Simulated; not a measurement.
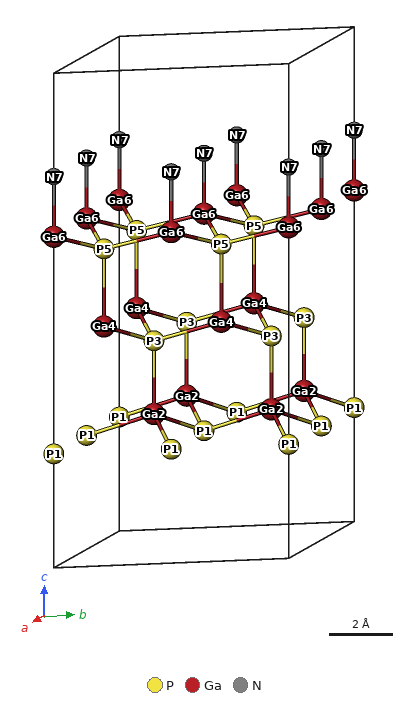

Figure 1. The starting structure (ball-and-stick view of the 2 × 2 repeat of the cell, with the vacuum cut short, seen slightly off an axis; atoms are numbered from 1 in the order of the input). An atom can appear more than once, as a periodic image.

# Ga3P3N: geometry relaxation (part 1 of 4)

The run: geometry relaxation of Ga3P3N (slab, 7 atoms in the cell). Method and program: DFT r2SCAN, scalar-relativistic, plane waves, PAW, spin-polarised.

The structure derives from an entry of the Crystallography Open Database. The input holds or restrains some coordinates. Forces given for the steps count only the free coordinates. It belongs to a series of runs on one base structure; here: N put at a top Ga site. Figures and captions count atoms from 1; the log counts them from 0 in places.

### The input
```yaml
crystal:
  lattice:
    - [3.8540855109, 0.0, 0.0]
    - [-1.9270427554, 3.3377359608, 0.0]
    - [0.0, 0.0, 26.080407195]
  atoms:
    - { symbol: P, position: [0.0, 0.0, 0.3259151568] }
    - { symbol: Ga, position: [0.3333333333, 0.6666666667, 0.3560800198] }
    - { symbol: P, position: [0.3333333333, 0.6666666667, 0.4465746088] }
    - { symbol: Ga, position: [0.6666666667, 0.3333333333, 0.4737905031] }
    - { symbol: P, position: [0.6666666667, 0.3333333333, 0.569657977] }
    - { symbol: Ga, position: [0.0, 0.0, 0.5940881807] }
    - { symbol: "N", position: [0.0, 0.0, 0.6684735224], spin: 3.0 }
basis:
  ecutwfc: 500
kpoints:
  mp_grid: { grid: [9, 9, 1] }
hamiltonian:
  xc: r2scan
scf:
  occupations: { method: gaussian, width: 0.05 }
output:
  forces: true
  eigenvalues: true
  populations: true
  write_density: true
  write_potential: true
  elf: true
  volumetric_format: npy
magnetization:
  spin_polarized: true
relax:
  adjacent_minimum: "off"
  f_tol: 0.03
  max_steps: 70
  constraints: [{ sites: [0, 1, 2] }]
efield:
  axis: 3
  dipole_correction: true
  ramp_width: 0.04
```

Run on 2 threads of Arm Neoverse V2, 24 GiB of memory available, shared host.

Launch command:
```bash
dft run input.yaml --threads 2 --pin off --max-ram 5120MiB --backend cpu --events-out ev --progress --plain --runs-dir out
```

### Output
```
Engine: dft, aarch64-unknown-linux-gnu
Pseudopotentials: kind: paw
Pseudopotential: P, paw, valence charge 5, recommended cutoff 500 eV (meta_gga), P.paw
Pseudopotential: Ga, paw, valence charge 13, recommended cutoff 500 eV (meta_gga), Ga.paw
Pseudopotential: N, paw, valence charge 5, recommended cutoff 500 eV (meta_gga), N.paw
Functional definition: r2SCAN
  parameter k0 = 0.174
  parameter k1 = 0.065
  parameter a1 = 4.9479
  exchange = r2scan_x(k0 = k0, k1 = k1, a1 = a1)
  correlation = r2scan_c
Crystal: 7 atoms, lattice volume = 335.496 Å³
Basis set: ecut = 500 eV, 8417 PW (Γ), exchange–correlation on 120×120×768 points (64 copies of the dense FFT grid, shifted against one another)
Bands: 38, of which v1, the nominal top of the filled ones, is band 30 counted from 1 (29 counted from 0)
Symmetry: 6 space group operations
k-points: 12 of 81 (time reversal used)
Non-local potential: P, projectors of the file, l = 0: 2, l = 1: 2, l = 2: 2
Non-local potential: Ga, projectors of the file, l = 0: 2, l = 1: 2, l = 2: 3, l = 3: 1
Non-local potential: N, projectors of the file, l = 0: 2, l = 1: 2, l = 2: 1
PAW form: soft (Blöchl's): semilocal exchange-correlation on the pseudo side does not see the compensation charge
PAW frozen core: P, regenerated for the run's functional (the file was generated under x = pbe(κ = 0.804, μ = 0.2195149727645171), c = pbe(β = 0.06672455060314922))
PAW frozen core: Ga, regenerated for the run's functional (the file was generated under x = pbe(κ = 0.804, μ = 0.2195149727645171), c = pbe(β = 0.06672455060314922))
PAW frozen core: N, regenerated for the run's functional (the file was generated under x = pbe(κ = 0.804, μ = 0.2195149727645171), c = pbe(β = 0.06672455060314922))
PAW one-centre angular grid: P, 302 points (default); XC on 160 Gauss nodes
PAW one-centre angular grid: Ga, 590 points (default); XC on 160 Gauss nodes
PAW one-centre angular grid: N, 302 points (default); XC on 160 Gauss nodes
Initial density: superposition of atomic densities (neutral atoms: chi_scale 0, normalization atom)
Starting moments: Σ|m| = 3 μB on 1 of 7 sites
Initial wavefunctions: pseudopotential atomic-orbital guess
Functional: x = r2scan, c = r2scan; τ floored in thin density (d = 2e-4 eV/Å³)
```

The r2SCAN relaxation behind this (7 atoms in its input) took 4.5 min of wall time on 2 threads of Arm Neoverse V2. The machine was shared, so the time is rough. The program was a development build.
